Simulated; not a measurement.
# SrYSi4N7: relaxation and properties, part 3 of 3

This session takes SrYSi4N7 and sets out to relax cell and atoms and compute bands, density of states and charges.

DFT PBEsol, scalar-relativistic, plane waves, PAW. The steps go on from the part before.

## (5) Bands, states and charges

Contents of input.yaml:

```yaml
crystal:
  lattice:
    - [6.0047876528, 0.0, 0.0]
    - [-3.0023938264, 5.2002986517, 0.0]
    - [0.0, 0.0, 9.8105393707]
  atoms:
    - { symbol: Sr, position: [0.3333333333, 0.6666666667, 0.368053087] }
    - { symbol: Sr, position: [0.6666666667, 0.3333333333, 0.868053087] }
    - { symbol: "Y", position: [0.3333333333, 0.6666666667, 0.7368956687] }
    - { symbol: "Y", position: [0.6666666667, 0.3333333333, 0.2368956687] }
    - { symbol: Si, position: [0.173522608, 0.347045216, 0.046267007] }
    - { symbol: Si, position: [0.826477392, 0.173522608, 0.546267007] }
    - { symbol: Si, position: [0.652954784, 0.826477392, 0.046267007] }
    - { symbol: Si, position: [0.826477392, 0.652954784, 0.546267007] }
    - { symbol: Si, position: [0.173522608, 0.826477392, 0.046267007] }
    - { symbol: Si, position: [0.347045216, 0.173522608, 0.546267007] }
    - { symbol: Si, position: [0.0, 0.0, 0.3126461974] }
    - { symbol: Si, position: [0.0, 0.0, 0.8126461974] }
    - { symbol: "N", position: [0.0215174877, 0.5107587438, 0.0986109441] }
    - { symbol: "N", position: [0.5107587438, 0.0215174877, 0.5986109441] }
    - { symbol: "N", position: [0.4892412562, 0.5107587438, 0.0986109441] }
    - { symbol: "N", position: [0.9784825123, 0.4892412562, 0.5986109441] }
    - { symbol: "N", position: [0.4892412562, 0.9784825123, 0.0986109441] }
    - { symbol: "N", position: [0.5107587438, 0.4892412562, 0.5986109441] }
    - { symbol: "N", position: [0.0, 0.0, 0.1220004142] }
    - { symbol: "N", position: [0.0, 0.0, 0.6220004142] }
    - { symbol: "N", position: [0.8463776828, 0.6927553657, 0.3728569264] }
    - { symbol: "N", position: [0.1536223172, 0.8463776828, 0.8728569264] }
    - { symbol: "N", position: [0.3072446343, 0.1536223172, 0.3728569264] }
    - { symbol: "N", position: [0.1536223172, 0.3072446343, 0.8728569264] }
    - { symbol: "N", position: [0.8463776828, 0.1536223172, 0.3728569264] }
    - { symbol: "N", position: [0.6927553657, 0.8463776828, 0.8728569264] }
basis:
  ecutwfc: 420
kpoints:
  mp_grid: { grid: [6, 6, 4] }
  band_path:
    path:
      - [[0.0, 0.0, 0.0], [0.5, 0.0, 0.0], [0.33333333, 0.33333333, 0.0], [0.0, 0.0, 0.0], [0.0, 0.0, 0.5], [0.5, 0.0, 0.5], [0.33333333, 0.33333333, 0.5], [0.0, 0.0, 0.5]]
      - [[0.5, 0.0, 0.5], [0.5, 0.0, 0.0]]
      - [[0.33333333, 0.33333333, 0.5], [0.33333333, 0.33333333, 0.0]]
    npoints: 10
hamiltonian:
  xc: pbesol
scf:
  occupations: { method: gaussian, width: 0.02 }
  n_extra_bands: 65
output:
  forces: true
  stress: true
  eigenvalues: true
  populations: true
  dos: { projected: true, de: 0.02, nscf_kmesh: { grid: [9, 9, 6] } }
  bader: false
```

On the command line:

```sh
$ dft run input.yaml --threads 8 --pin off --max-ram 22528MiB --backend cpu --events-out ev --progress --plain --runs-dir out
```

The program printed:

```text
Warning: RAYON_NUM_THREADS=8 ignored (pool sized by the plan → 8); use --threads N
scf.n_extra_bands = 65 over 72 filled bands (N_el = 144.0): the run solves 137 bands
Engine: dft, aarch64-unknown-linux-gnu
Pseudopotentials: kind: paw
Pseudopotential: Sr, paw, valence charge 10, recommended cutoff 420 eV (normal), Sr.paw
Pseudopotential: Y, paw, valence charge 11, recommended cutoff 420 eV (normal), Y.paw
Pseudopotential: Si, paw, valence charge 4, recommended cutoff 420 eV (normal), Si.paw
Pseudopotential: N, paw, valence charge 5, recommended cutoff 420 eV (normal), N.paw
Functional definition: PBEsol
  exchange = pbesol_x
  correlation = pbesol_c
Crystal: 26 atoms, lattice volume = 306.351 Å³
Basis set: ecut = 420 eV, 5955 PW (Γ), exchange–correlation on 90×90×144 points (8 copies of the dense FFT grid, shifted against one another)
Bands: 137, of which v1, the nominal top of the filled ones, is band 72 counted from 1 (71 counted from 0)
Symmetry: 12 space group operations
Space group: P63mc (ITA 186), of the structure as read, at distance tolerance 6.7e-5 Å
k-points: 21 of 144 (time reversal used)
Non-local potential: Sr, projectors of the file, l = 0: 3, l = 1: 2, l = 2: 2
Non-local potential: Y, projectors of the file, l = 0: 3, l = 1: 2, l = 2: 2, l = 3: 1
Non-local potential: Si, projectors of the file, l = 0: 2, l = 1: 2, l = 2: 2
Non-local potential: N, projectors of the file, l = 0: 2, l = 1: 2, l = 2: 1
PAW form: soft (Blöchl's): semilocal exchange-correlation on the pseudo side does not see the compensation charge
PAW frozen core: Sr, regenerated for the run's functional, and the local potential with it (the file was generated under x = pbe(κ = 0.804, μ = 0.2195149727645171), c = pbe(β = 0.06672455060314922))
PAW frozen core: Y, regenerated for the run's functional, and the local potential with it (the file was generated under x = pbe(κ = 0.804, μ = 0.2195149727645171), c = pbe(β = 0.06672455060314922))
PAW frozen core: Si, regenerated for the run's functional, and the local potential with it (the file was generated under x = pbe(κ = 0.804, μ = 0.2195149727645171), c = pbe(β = 0.06672455060314922))
PAW frozen core: N, regenerated for the run's functional, and the local potential with it (the file was generated under x = pbe(κ = 0.804, μ = 0.2195149727645171), c = pbe(β = 0.06672455060314922))
PAW one-centre angular grid: Sr, 110 points (default); XC on 64 Gauss nodes
PAW one-centre angular grid: Y, 590 points (default); XC on 64 Gauss nodes
PAW one-centre angular grid: Si, 110 points (default); XC on 64 Gauss nodes
PAW one-centre angular grid: N, 110 points (default); XC on 64 Gauss nodes
Initial density: superposition of atomic densities (neutral atoms: chi_scale 0, normalization atom), corrected by the library's trained network
Initial wavefunctions: pseudopotential atomic-orbital guess
Functional: x = pbesol(κ = 0.804, μ = 0.12345679012345678), c = pbesol(β = 0.046)
SCF iter   1: F=—  HF=-24881.389178 eV  |F-HF|=—  |Δ(HF+E_count)|=         —  Δρ=1.21e-2  dr2=4.76e-1  ethr=1.77e-3  ⟨swp⟩=6.0  Hψ=14021  notcnv=0  defer=577
preconditioner: auto → Resta (q_TF=auto, 2.406 Å⁻¹)  ε∞=3.1  [insulator: Δε(μ)=2.820 eV  Ē_g=17.020 eV  σ=0.020 eV  W_gap=1.00  n_scr=66 (ndim 8)  ℏωp=24.7 eV  f_vac=0.000  D(μ)=0.00/eV (n_scr^D=0)  ε∞_Penn≈3.1]
SCF iter   2: F=—  HF=-24881.281681 eV  |F-HF|=—  |Δ(HF+E_count)|=   1.07e-1  Δρ=5.07e-3  dr2=1.04e-1  ethr=3.31e-4  ⟨swp⟩=1.4  Hψ=3368  notcnv=0  defer=1168
SCF iter   3: F=—  HF=-24881.252646 eV  |F-HF|=—  |Δ(HF+E_count)|=   2.90e-2  Δρ=7.95e-4  dr2=3.42e-3  ethr=7.19e-5  ⟨swp⟩=2.0  Hψ=2757  notcnv=0  defer=1235
SCF iter   4: F=—  HF=-24881.251575 eV  |F-HF|=—  |Δ(HF+E_count)|=   1.07e-3  Δρ=1.44e-4  dr2=7.39e-5  ethr=2.38e-6  ⟨swp⟩=2.0  Hψ=2539  notcnv=0  defer=1235
SCF iter   5: F=—  HF=-24881.252097 eV  |F-HF|=—  |Δ(HF+E_count)|=   5.22e-4  Δρ=4.07e-5  dr2=5.34e-6  ethr=5.13e-8  ⟨swp⟩=2.0  Hψ=3914  notcnv=0  defer=1235
SCF iter   6: F=—  HF=-24881.252096 eV  |F-HF|=—  |Δ(HF+E_count)|=   4.70e-7  Δρ=6.18e-6  dr2=1.23e-7  ethr=3.71e-9  ⟨swp⟩=2.0  Hψ=2845  notcnv=0  defer=1235
SCF iter   7: F=-24881.252096 eV  HF=-24881.252096 eV  |F-HF|=7.39e-10  |Δ(HF+E_count)|=   4.62e-9  Δρ=1.37e-6  dr2=5.09e-9  ethr=6.94e-11  ⟨swp⟩=12.7  Hψ=19324  notcnv=0
SCF 1 converged in 7 iterations: F = -24881.252096 eV  dr2 = 5.09e-9
NSCF: frozen V_eff on 93 k-points
NSCF: frozen V_eff on 48 k-points
SCF converged after 7 iterations
Free energy (F): -24881.252096 eV
Harris-Foulkes:  -24881.252096 eV  (|F-HF|=7.39e-10)
Internal energy: -24881.252096 eV  (E = F + TS)
E sigma→0 (E₀):  -24881.252096 eV
Fermi energy:    11.048124 eV
--- Per-component energies (eV) ---
  E_band       = -71.447825
  E_kinetic    = 3332.320500
  E_local      = -5100.504038  (includes V_loc(G=0)·N_el)
  E_nonlocal   = 1342.856241
  E_hartree    = 1517.543022
  E_xc         = -1985.400658
  E_vxc        = -2195.258591  (∫ρ·V_xc dr)
  E_paw        = -16546.529337  (= ΣΔE_a)
  E_vpaw       = -485.948802  (= ΣTr[D̂ρ^β])
  E_aug_tail   = 0.001369  (compensation charges beyond the density's cutoff)
  E_ewald      = -7442.751304
  E_core_change = 1.212109  (= ΣΔE_core)
  E_smearing   = -0.000000  (= −TS)
  E_closure    = -0.000000  (closes the sum)
  Σ components = -24881.252096   (vs F -24881.252096, Δ=0.00e0)
--- Forces (eV/Å), atoms counted from 1 ---
  atom   1  Sr     0.00000000     0.00000000     0.00009579
  atom   2  Sr     0.00000000    -0.00000000     0.00009579
  atom   3  Y     -0.00000000     0.00000000     0.00071407
  atom   4  Y      0.00000000    -0.00000000     0.00071407
  atom   5  Si    -0.00000000    -0.00135462     0.00036211
  atom   6  Si     0.00117313    -0.00067731     0.00036211
  atom   7  Si     0.00117313     0.00067731     0.00036211
  atom   8  Si     0.00000000     0.00135462     0.00036211
  atom   9  Si    -0.00117313     0.00067731     0.00036211
  atom  10  Si    -0.00117313    -0.00067731     0.00036211
  atom  11  Si     0.00000000     0.00000000     0.00207330
  atom  12  Si     0.00000000    -0.00000000     0.00207330
  atom  13  N      0.00067559     0.00039005    -0.00092544
  atom  14  N      0.00000000     0.00078010    -0.00092544
  atom  15  N     -0.00067559     0.00039005    -0.00092544
  atom  16  N     -0.00067559    -0.00039005    -0.00092544
  atom  17  N      0.00000000    -0.00078010    -0.00092544
  atom  18  N      0.00067559    -0.00039005    -0.00092544
  atom  19  N      0.00000000    -0.00000000     0.00014189
  atom  20  N     -0.00000000     0.00000000     0.00014189
  atom  21  N      0.00000000    -0.00016426    -0.00044546
  atom  22  N      0.00014225    -0.00008213    -0.00044546
  atom  23  N      0.00014225     0.00008213    -0.00044546
  atom  24  N      0.00000000     0.00016426    -0.00044546
  atom  25  N     -0.00014225     0.00008213    -0.00044546
  atom  26  N     -0.00014225    -0.00008213    -0.00044546
  max |Σ_I F_I| component: 2.61e-6 eV/Å
--- Stress (GPa, compression-positive) ---
        0.003684       0.000000      -0.000000
        0.000000       0.003684       0.000000
        0.000000      -0.000000      -0.003393
  P = ⅓ Tr σ = 0.0013 GPa (0.013 kbar)
--- Band table (eV; the first three rows and the last of 21) ---
  k-point 0: bands = ["-30.4259", "-30.4258", "-24.2353", "-24.2352", "-10.8479", "-10.8029", "-10.8029", "-10.7985", "-10.7935", "-10.7935", "-7.7336", "-7.2774", "-6.3838", "-6.3838", "-6.3504", "-6.3504", "-6.3444", "-6.2597", "-6.0604", "-5.3713", "-4.9371", "-4.9371", "-4.8926", "-4.8194", "-4.6273", "-4.6273", "-3.9908", "-3.9908", "-3.7758", "-3.7758", "1.0952", "1.0952", "1.2284", "1.5823", "1.5823", "1.9957", "3.7440", "4.2249", "4.2424", "4.2424", "4.6798", "4.7914", "5.0095", "5.0095", "5.5498", "5.6225", "5.7230", "6.0282", "6.0282", "6.2888", "6.2888", "6.3713", "6.5688", "6.5688", "6.6831", "6.6831", "7.1285", "7.1285", "7.2682", "7.4547", "7.4547", "8.1953", "8.1953", "8.1983", "8.6911", "8.6911", "8.8999", "8.8999", "9.1143", "9.1143", "9.3022", "9.5086", "12.4819", "12.6435", "12.6435", "13.0486", "13.0486", "13.0499", "13.8436", "14.2043", "14.2381", "14.2381", "14.5795", "14.5795", "14.8786", "15.1364", "15.4206", "15.4474", "15.4474", "15.7374", "15.7374", "15.8953", "16.0842", "16.0842", "16.7375", "16.7600", "16.9079", "16.9079", "17.3761", "17.3761", "17.5940", "17.5940", "17.7256", "18.0381", "18.1483", "18.1483", "18.4428", "18.7323", "18.7323", "19.1981", "19.6668", "19.6668", "19.7164", "19.7595", "19.7595", "19.9361", "19.9361", "20.0099", "20.0900", "20.5866", "20.5866", "20.6601", "20.9090", "20.9090", "21.2018", "21.2018", "21.5718", "21.7822", "21.7822", "22.0641", "22.4740", "22.4740", "22.7925", "23.1486", "23.1486", "23.1820", "23.1820"]
[... 3 lines left out ...]
--- Löwdin populations: 26 sites ---
  site symbol       q [e]
     0     Sr      8.2191
     1     Sr      8.2191
     2      Y     10.1379
     3      Y     10.1379
     4     Si      2.7301
     5     Si      2.7301
     6     Si      2.7301
     7     Si      2.7301
     8     Si      2.7301
     9     Si      2.7301
    10     Si      2.7203
    11     Si      2.7203
    12      N      5.9860
    13      N      5.9860
    14      N      5.9860
    15      N      5.9860
    16      N      5.9860
    17      N      5.9860
    18      N      5.8306
    19      N      5.8306
    20      N      6.0039
    21      N      6.0039
    22      N      6.0039
    23      N      6.0039
    24      N      6.0039
    25      N      6.0039
  spilling = 0.012944 (of n_electrons = 144.000000)
```

Run time: 2.7 min. Hardware: 8 threads of Arm Neoverse V1, shared host; peak memory 3.8 GiB.

Site by site:

```
atom  Löwdin electrons
 Sr1              8.22
 Sr2              8.22
  Y3             10.14
  Y4             10.14
 Si5              2.73
 Si6              2.73
 Si7              2.73
 Si8              2.73
 Si9              2.73
Si10              2.73
Si11              2.72
Si12              2.72
 N13              5.99
 N14              5.99
 N15              5.99
 N16              5.99
 N17              5.99
 N18              5.99
 N19              5.83
 N20              5.83
 N21              6.00
 N22              6.00
 N23              6.00
 N24              6.00
 N25              6.00
 N26              6.00
```

The Löwdin counts miss 1.86 of the 144 electrons, which the atomic orbitals do not span, so they are no charges.

From bands.tsv, the levels nearest the gap at the path's corners, in eV from the valence-band top:

```
point  band 69  band 70  band 71  band 72  band 73  band 74  band 75  band 76
    Γ    -0.50    -0.50    -0.31    -0.10     2.87     3.03     3.03     3.43
    M    -1.03    -0.99    -0.71     0.00     3.93     4.26     4.46     4.51
    K    -1.02    -0.98    -0.98    -0.09     4.45     4.45     4.80     4.91
    Γ    -0.50    -0.50    -0.31    -0.10     2.87     3.03     3.03     3.43
    A    -0.74    -0.74    -0.21    -0.21     3.31     3.31     3.53     3.53
    L    -0.93    -0.93    -0.40    -0.40     4.04     4.04     4.45     4.45
    H    -1.00    -1.00    -0.50    -0.50     4.29     4.29     4.62     4.62
    A    -0.74    -0.74    -0.21    -0.21     3.31     3.31     3.53     3.53
    L    -0.93    -0.93    -0.40    -0.40     4.04     4.04     4.45     4.45
    M    -1.03    -0.99    -0.71     0.00     3.93     4.26     4.46     4.51
    H    -1.00    -1.00    -0.50    -0.50     4.29     4.29     4.62     4.62
    K    -1.02    -0.98    -0.98    -0.09     4.45     4.45     4.80     4.91
```

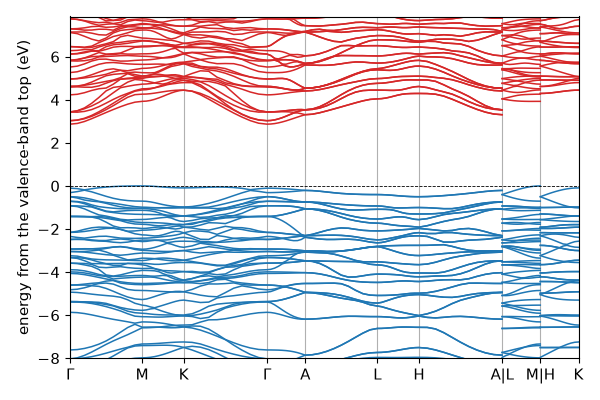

Bands along the path; filled bands blue, empty bands red. Deeper bands lie below the window drawn.

States per cell in windows of 1 eV, from dos.tsv and pdos.tsv (zero at the valence-band top):

| from | to | total | Y 4d | Si 3s | Si 3p | N 2s | N 2p |
| --- | --- | --- | --- | --- | --- | --- | --- |
| -8 | -7 | 5.88 | 0.10 | 1.21 | 0.75 | 0.45 | 3.31 |
| -7 | -6 | 5.43 | 0.14 | 0.43 | 1.15 | 0.40 | 3.19 |
| -6 | -5 | 8.08 | 0.22 | 0.40 | 1.75 | 0.45 | 5.08 |
| -5 | -4 | 12.35 | 0.31 | 0.21 | 2.47 | 0.50 | 8.46 |
| -4 | -3 | 12.24 | 0.52 | 0.09 | 1.46 | 0.42 | 9.20 |
| -3 | -2 | 13.90 | 0.78 | 0.06 | 0.68 | 0.44 | 11.12 |
| -2 | -1 | 14.70 | 0.55 | 0.04 | 0.35 | 0.23 | 12.75 |
| -1 | 0 | 7.57 | 0.23 | 0.01 | 0.13 | 0.05 | 6.83 |
| 0 | 1 | 0.00 | 0.00 | 0.00 | 0.00 | 0.00 | 0.00 |
| 1 | 2 | 0.00 | 0.00 | 0.00 | 0.00 | 0.00 | 0.00 |
| 2 | 3 | 0.01 | 0.00 | 0.00 | 0.00 | 0.00 | 0.00 |
| 3 | 4 | 4.08 | 0.85 | 0.28 | 1.28 | 0.50 | 0.36 |
| 4 | 5 | 12.52 | 3.97 | 0.54 | 2.87 | 1.02 | 1.26 |
| 5 | 6 | 12.56 | 2.97 | 0.61 | 2.47 | 0.93 | 1.41 |
| 6 | 7 | 15.04 | 1.77 | 0.89 | 2.85 | 1.00 | 1.82 |
| 7 | 8 | 16.20 | 1.21 | 1.31 | 3.05 | 0.71 | 1.90 |

Below -8 eV lie 64 or so more states.

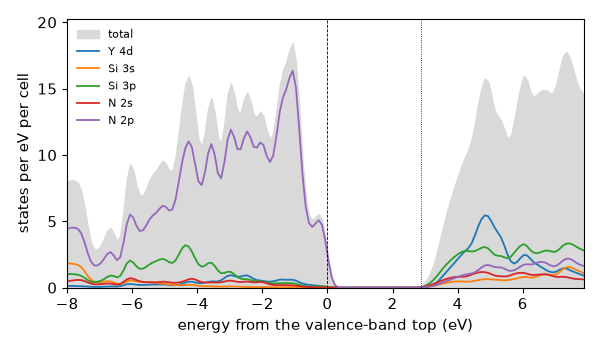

Total and projected density of states, smoothed over about 0.40 eV. The dotted line marks the lowest empty level found on the path.

## (6) Summary of results

The summary covers parts 1 to 3. Changes of volume or cell count from the first structure of part 1.

| quantity | value |
| --- | --- |
| relaxed cell | a = 6.005 Å, b = 6.005 Å, c = 9.811 Å, α = 90.00°, β = 90.00°, γ = 120.00° |
| space group (0.01 Å) | P6_3mc (No. 186) |
| volume | 11.78 Å³/atom |
| formation energy (elements from runs with the same settings, not shown) | -1.39 eV/atom |
| gap | 2.87 eV, indirect on the path |

What this shows: The cell grew by 1.8 % in volume on relaxing. Against the measured lattice constant a of SrYSi4N7, 6.016 Å (powder; quoted in “Lu-atom-ordered oxonitridoaluminosilicate Ba0.9Ce0.1LuAl0.2Si3.8N6.9O0.1”, 2020, pmc:7643228), the calculated 6.005 Å is off by -0.2 %. A measured lattice constant c of SrYSi4N7 is 9.7894 Å (powder; quoted in “Lu-atom-ordered oxonitridoaluminosilicate Ba0.9Ce0.1LuAl0.2Si3.8N6.9O0.1”, 2020, pmc:7643228); the calculated 9.811 Å misses it by +0.2 %. That is the cell relaxed with PBEsol, without thermal expansion or zero-point motion. It has a gap of 2.87 eV, with the valence top at M and the conduction bottom at Γ on the path. Of the projected weight, the top eV of the valence band is N 2p (94 %), and the lowest eV of the conduction band Si 3p (39 %) and Y 4d (24 %).

These are semilocal Kohn-Sham gaps, which aren't the measured quantity. Such gaps usually fall short of the measured ones.
